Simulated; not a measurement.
# Molecular dynamics of CH2F3OSi (part 1 of 2)

The run: molecular dynamics of CH2F3OSi, multiplicity 2, SMILES FC(F)(F)O[SiH2]. Method and program: UKS r2SCAN-rvv10/def2-SVP.

The geometry comes from this level: PBE0-D4/def2-TZVP. Figures and captions count atoms from 1; the log counts them from 0 in places.

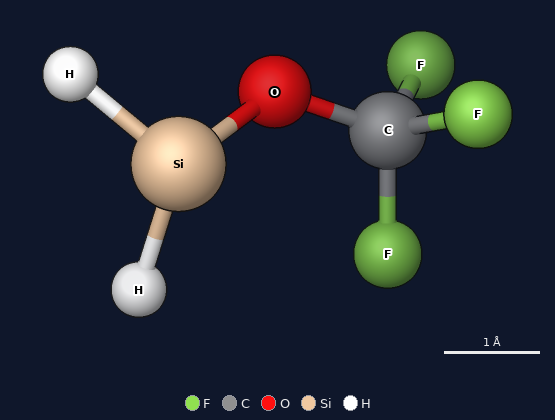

**Figure 1.** The input geometry (ball-and-stick view, seen at a tilt). Bond lengths as drawn: C–F 1.33 to 1.34 Å, C–O 1.33 Å, H–Si 1.48 to 1.49 Å and O–Si 1.68 Å.

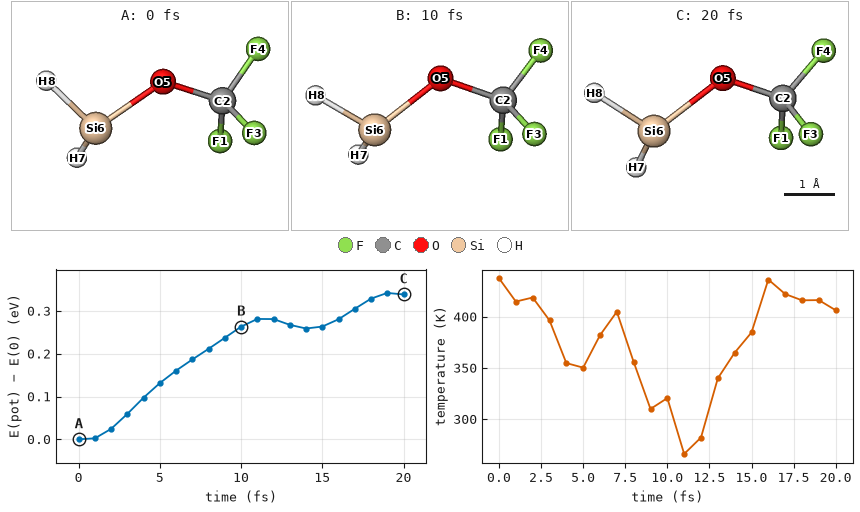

**Figure 2.** Frames of the molecular dynamics (ball-and-stick, seen at a tilt) above the curves, on which the letters mark them. The trajectory kept here has 21 frames over 20 fs. The temperature starts at 438 K, ranges from 266 to 438 K and averages 369 K over the second half. The potential energy ends 0.339 eV above its first value. After an unweighted best fit of the last frame on the first, the root-mean-square displacement is 0.15 Å, and H8 has moved furthest (0.25 Å).

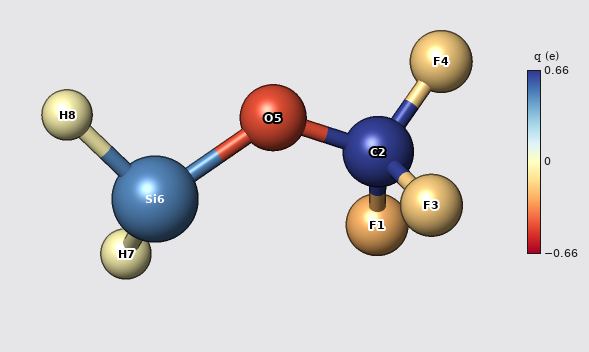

**Figure 3.** Mulliken charges, as the colour of each atom (ball-and-stick view, seen at a tilt; atoms are numbered from 1 in the order of the input). By element: F −0.24 to −0.17, C +0.63, O −0.46, Si +0.48 and H −0.04 to −0.03 e.

The input and output of the run follow.

## Input file
```yaml
crystal:
  periodic: [false, false, false]
  atoms:
    - {symbol: F, position_ang: [0.488283, -1.620183, 0.376349]}
    - {symbol: C, position_ang: [1.037999, -0.504279, -0.125017]}
    - {symbol: F, position_ang: [1.872655, -0.028733, 0.805586]}
    - {symbol: F, position_ang: [1.758977, -0.844503, -1.184414]}
    - {symbol: O, position_ang: [0.121291, 0.395446, -0.473855]}
    - {symbol: Si, position_ang: [-1.225456, 0.887806, 0.403611]}
    - {symbol: H, position_ang: [-2.134977, -0.272260, 0.605714]}
    - {symbol: H, position_ang: [-1.826671, 1.929504, -0.463775]}
basis:
  gaussian: {orbitals: def2-SVP}
magnetization: {spin_polarized: true, initial_magnetization: 1}
hamiltonian: {xc: {name: r2SCAN}, dispersion: rvv10}
md: {timestep: 1 fs, n_steps: 20, ensemble: nvt_langevin, temperature: 500, initial_velocities: maxwell_boltzmann, friction: 0.01, seed: 63}
```

Command:
```bash
dft run in.yaml --threads 2 --pin off --events-out ev --progress --plain --max-ram 20480MiB --backend cpu
```

## What the program printed
```
Functional definition: r2SCAN+rVV10
  name "r2SCAN+rVV10"
  cite "Furness, Kaplan, Ning, Perdew & Sun, J. Phys. Chem. Lett. 11, 8208 (2020) doi:10.1021/acs.jpclett.0c02405"
  cite "Furness, Kaplan, Ning, Perdew & Sun, J. Phys. Chem. Lett. 11, 9248 (2020) doi:10.1021/acs.jpclett.0c03077"
  cite "Vydrov & Van Voorhis, J. Chem. Phys. 133, 244103 (2010) doi:10.1063/1.3521275"
  cite "Sabatini, Gorni & de Gironcoli, Phys. Rev. B 87, 041108(R) (2013) doi:10.1103/PhysRevB.87.041108"
  cite "Ning et al., Phys. Rev. B 106, 075422 (2022) doi:10.1103/PhysRevB.106.075422"
  parent "r2scan"
  parameter k0 = 0.174
  parameter k1 = 0.065
  parameter a1 = 4.9479
  exchange = r2scan_x(k0 = k0, k1 = k1, a1 = a1)
  correlation = r2scan_c + rvv10(11.95, 0.0093)
1057 factors; their error is unknown
mean field evaluation 1: about -19121.0809 eV, gradient 3.8e1 eV
mean field evaluation 2: about -19111.7766 eV, gradient 6.3e1 eV
mean field evaluation 4: about -19125.5202 eV, gradient 3.2e0 eV
mean field evaluation 8: about -19125.4804 eV, gradient 4.7e-2 eV
mean field evaluation 16: about -19125.4804 eV, gradient 3.0e-5 eV
mean field -19125.48043199 eV, -702.8484421593 hartree, gradient 3.0e-5 eV, S^2 0.752309; 0 other end points of the search recorded, 0 dependent functions left out
the calculation of the forces begins
reference -19125.48044027 eV, -702.8484424639 hartree; 29, 28 occupied and 69, 70 virtual orbitals, 1057 factors
md step     0: t =     0.00 fs  T =   437.5 K  F+E_penalty+E_count = -19125.48043199 eV  E_kin = 0.452410 eV  (32 SCF iters)
these checks for a lower state are left out or cut short: starts, cluster_reference, orbital_swaps, neighbouring_geometries, increment
1057 factors; their error is unknown
mean field -19125.47813908 eV, -702.8483578967 hartree, gradient 1.3e-5 eV, S^2 0.752298; 0 other end points of the search recorded, 0 dependent functions left out
[... from here on the field's lines of each further geometry are left out, up to the last ...]
md step     1: t =     1.00 fs  T =   414.8 K  F+E_penalty+E_count = -19125.47813908 eV  E_kin = 0.428912 eV  (34 SCF iters)
md step     2: t =     2.00 fs  T =   418.7 K  F+E_penalty+E_count = -19125.45602031 eV  E_kin = 0.432999 eV  (34 SCF iters)
md step     3: t =     3.00 fs  T =   396.4 K  F+E_penalty+E_count = -19125.42098150 eV  E_kin = 0.409946 eV  (35 SCF iters)
md step     4: t =     4.00 fs  T =   354.7 K  F+E_penalty+E_count = -19125.38295287 eV  E_kin = 0.366828 eV  (35 SCF iters)
md step     5: t =     5.00 fs  T =   350.3 K  F+E_penalty+E_count = -19125.34896522 eV  E_kin = 0.362222 eV  (35 SCF iters)
md step     6: t =     6.00 fs  T =   381.9 K  F+E_penalty+E_count = -19125.31981080 eV  E_kin = 0.394930 eV  (34 SCF iters)
md step     7: t =     7.00 fs  T =   404.8 K  F+E_penalty+E_count = -19125.29380523 eV  E_kin = 0.418647 eV  (34 SCF iters)
md step     8: t =     8.00 fs  T =   355.8 K  F+E_penalty+E_count = -19125.26893627 eV  E_kin = 0.367933 eV  (34 SCF iters)
md step     9: t =     9.00 fs  T =   310.0 K  F+E_penalty+E_count = -19125.24313507 eV  E_kin = 0.320529 eV  (35 SCF iters)
md step    10: t =    10.00 fs  T =   320.6 K  F+E_penalty+E_count = -19125.21710271 eV  E_kin = 0.331514 eV  (35 SCF iters)
md step    11: t =    11.00 fs  T =   266.1 K  F+E_penalty+E_count = -19125.19910432 eV  E_kin = 0.275137 eV  (35 SCF iters)
md step    12: t =    12.00 fs  T =   282.1 K  F+E_penalty+E_count = -19125.19937333 eV  E_kin = 0.291716 eV  (35 SCF iters)
md step    13: t =    13.00 fs  T =   339.9 K  F+E_penalty+E_count = -19125.21286968 eV  E_kin = 0.351468 eV  (34 SCF iters)
md step    14: t =    14.00 fs  T =   364.9 K  F+E_penalty+E_count = -19125.22143775 eV  E_kin = 0.377292 eV  (34 SCF iters)
md step    15: t =    15.00 fs  T =   384.6 K  F+E_penalty+E_count = -19125.21689979 eV  E_kin = 0.397748 eV  (34 SCF iters)
md step    16: t =    16.00 fs  T =   436.3 K  F+E_penalty+E_count = -19125.19983427 eV  E_kin = 0.451124 eV  (35 SCF iters)
md step    17: t =    17.00 fs  T =   422.1 K  F+E_penalty+E_count = -19125.17538861 eV  E_kin = 0.436519 eV  (35 SCF iters)
md step    18: t =    18.00 fs  T =   416.0 K  F+E_penalty+E_count = -19125.15161101 eV  E_kin = 0.430175 eV  (33 SCF iters)
md step    19: t =    19.00 fs  T =   416.2 K  F+E_penalty+E_count = -19125.13823944 eV  E_kin = 0.430382 eV  (35 SCF iters)
the calculation of the forces begins
reference -19125.14184845 eV, -702.8359994437 hartree; 29, 28 occupied and 69, 70 virtual orbitals, 1057 factors
1057 factors; their error is unknown
mean field evaluation 192: about -19125.1418 eV, gradient 1.8e-3 eV
mean field -19125.14184022 eV, -702.8359991414 hartree, gradient 1.4e-5 eV, S^2 0.752504; 1 other end points of the search recorded, 0 dependent functions left out
the calculation of the forces begins
reference -19125.14184845 eV, -702.8359994437 hartree; 29, 28 occupied and 69, 70 virtual orbitals, 1057 factors
md step    20: t =    20.00 fs  T =   406.3 K  F+E_penalty+E_count = -19125.14184022 eV  E_kin = 0.420182 eV  (33 SCF iters)
Total energy: -19125.14184845 eV, -702.8359994437 hartree
Atom 0 at     0.438480    -1.625005     0.318571 Å, force     0.114447     0.397628     0.511399 eV/Å
Atom 1 at     1.027460    -0.472348    -0.172081 Å, force    -0.839155    -2.674434     0.381572 eV/Å
Atom 2 at     1.779476     0.015691     0.819898 Å, force     0.036730     0.316526    -0.337929 eV/Å
Atom 3 at     1.809821    -0.957778    -1.143767 Å, force     0.128229     1.204209    -0.093535 eV/Å
Atom 4 at     0.071816     0.322638    -0.605244 Å, force    -1.053431     1.751793     0.333999 eV/Å
Atom 5 at    -1.254265     1.011244     0.421466 Å, force     0.678422    -0.466474    -0.697288 eV/Å
Atom 6 at    -2.180837    -0.127716     0.786736 Å, force     0.233046     0.257017    -0.165393 eV/Å
Atom 7 at    -2.026993     2.150017    -0.288432 Å, force     0.701712    -0.786265     0.067173 eV/Å
Dipole moment:    -0.444040     0.405295     0.141152 e Å
```

## Trajectory as extended XYZ (Å, eV, eV/Å), 21 frames, from step=0 to step=20
```
8
Properties=species:S:1:pos:R:3:forces:R:3 step=0 time_fs=0.0 energy=-19125.48043 temperature=437.5
F     0.4883   -1.6202    0.3763   -0.1784  -0.1814   0.1056
C     1.0380   -0.5043   -0.1250    0.2240  -0.0830  -0.0711
F     1.8727   -0.0287    0.8056    0.1177   0.1255   0.1864
F     1.7590   -0.8445   -1.1844    0.1181  -0.0521  -0.2127
O     0.1213    0.3954   -0.4739    0.3294  -0.0542  -0.3380
Si   -1.2255    0.8878    0.4036   -0.4468   0.2518   0.3320
H    -2.1350   -0.2723    0.6057   -0.0934  -0.0988   0.0300
H    -1.8267    1.9295   -0.4638   -0.0706   0.0922  -0.0323
8
Properties=species:S:1:pos:R:3:forces:R:3 step=1 time_fs=1.0 energy=-19125.47814 temperature=414.8
F     0.4851   -1.6217    0.3730   -0.1394  -0.1692   0.1789
C     1.0398   -0.5097   -0.1224    0.0593   0.3011  -0.2169
F     1.8764   -0.0258    0.8095   -0.1109   0.0124   0.0329
F     1.7638   -0.8494   -1.1800    0.0847  -0.0239  -0.1599
O     0.1148    0.3958   -0.4834    0.6473  -0.2791  -0.1603
Si   -1.2251    0.8927    0.4054   -0.6445   0.4155   0.0902
H    -2.1337   -0.2739    0.5910   -0.0723  -0.0704   0.0659
H    -1.8714    1.9494   -0.4529    0.1758  -0.1863   0.1693
8
Properties=species:S:1:pos:R:3:forces:R:3 step=2 time_fs=2.0 energy=-19125.45602 temperature=418.7
F     0.4824   -1.6224    0.3700   -0.1293  -0.1822   0.2538
C     1.0403   -0.5146   -0.1200   -0.0136   0.6437  -0.3551
F     1.8797   -0.0232    0.8138   -0.3326  -0.0897  -0.1242
F     1.7683   -0.8544   -1.1759    0.0412   0.0114  -0.0983
O     0.1084    0.3963   -0.4933    0.8961  -0.4550   0.0130
Si   -1.2249    0.8980    0.4075   -0.8024   0.5284  -0.1030
H    -2.1328   -0.2741    0.5764   -0.0567  -0.0512   0.1018
H    -1.9146    1.9690   -0.4374    0.3975  -0.4054   0.3119
8
Properties=species:S:1:pos:R:3:forces:R:3 step=3 time_fs=3.0 energy=-19125.42098 temperature=396.4
F     0.4806   -1.6227    0.3670   -0.1495  -0.2313   0.3402
C     1.0404   -0.5196   -0.1180   -0.0375   0.9764  -0.4919
F     1.8823   -0.0210    0.8181   -0.5385  -0.1791  -0.2705
F     1.7728   -0.8596   -1.1716    0.0051   0.0454  -0.0506
O     0.1024    0.3962   -0.5041    1.0885  -0.5949   0.1958
Si   -1.2250    0.9035    0.4093   -0.8868   0.5935  -0.2632
H    -2.1318   -0.2717    0.5618   -0.0596  -0.0592   0.1430
H    -1.9542    1.9841   -0.4208    0.5782  -0.5508   0.3971
8
Properties=species:S:1:pos:R:3:forces:R:3 step=4 time_fs=4.0 energy=-19125.38295 temperature=354.7
F     0.4794   -1.6229    0.3637   -0.1718  -0.2778   0.4191
C     1.0410   -0.5238   -0.1172   -0.0959   1.2580  -0.5669
F     1.8843   -0.0189    0.8225   -0.7178  -0.2529  -0.4133
F     1.7767   -0.8645   -1.1673    0.0060   0.0742  -0.0441
O     0.0963    0.3954   -0.5153    1.2489  -0.6975   0.3743
Si   -1.2255    0.9094    0.4105   -0.8985   0.5856  -0.3763
H    -2.1324   -0.2664    0.5465   -0.0713  -0.0842   0.1876
H    -1.9869    1.9934   -0.4032    0.7004  -0.6054   0.4196
8
Properties=species:S:1:pos:R:3:forces:R:3 step=5 time_fs=5.0 energy=-19125.34897 temperature=350.3
F     0.4783   -1.6233    0.3606   -0.1779  -0.2779   0.4663
C     1.0420   -0.5264   -0.1182   -0.2224   1.4466  -0.5478
F     1.8851   -0.0170    0.8265   -0.8631  -0.3047  -0.5505
F     1.7799   -0.8694   -1.1631    0.0348   0.1066  -0.0811
O     0.0897    0.3950   -0.5265    1.4104  -0.7794   0.5276
Si   -1.2265    0.9158    0.4117   -0.8473   0.4938  -0.4290
H    -2.1313   -0.2613    0.5316   -0.0916  -0.1142   0.2345
H    -2.0131    1.9962   -0.3827    0.7571  -0.5708   0.3801
```

Run time: the run behind this (8 atoms in its input) took 1.8 min of wall time on 2 threads of AMD EPYC 7R13. The host was shared, so the time is rough. The program was a development build.
